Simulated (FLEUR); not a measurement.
# Holding the magnetic moment of Fe₃Ge

Fe₃Ge, cubic, space group Pm3̄m (No. 221); a = 3.661 Å. The total spin moment was held at a series of values (the cell holds 4 atoms), computed with PBE in FLEUR (10 × 10 × 10 k-points). Energies count from the state without a moment.

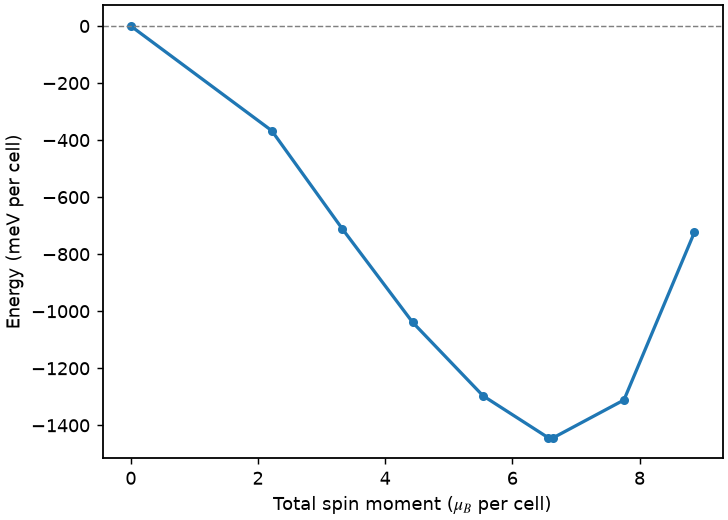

The energy falls as soon as a moment forms, so the state without spin is unstable, as by Stoner's criterion. A run with a free moment settles at 6.57 μB per cell. The lowest point of the curve is 1440 meV below the state without spin. Only uniform moments are compared here; antiferromagnetic orders would need separate runs. The cell is a computed one from the Materials Project, not a measured one.

Wall times in the study that this comes from, which may hold more runs than are used here (FLEUR, Fe3Ge, 4 atoms, k-mesh 10×10×10), all on 4 MPI ranks of AMD EPYC 9R45 (Zen 5), shared host:

| run | level | runs | wall time |
| --- | --- | --- | --- |
| SCF | PBE, LAPW, spin-polarised | 8 | 11 to 24 s each |
| SCF | PBE, LAPW | 1 | 9.7 s |
| SCF (not converged) | PBE, LAPW, spin-polarised | 1 | 93 s |
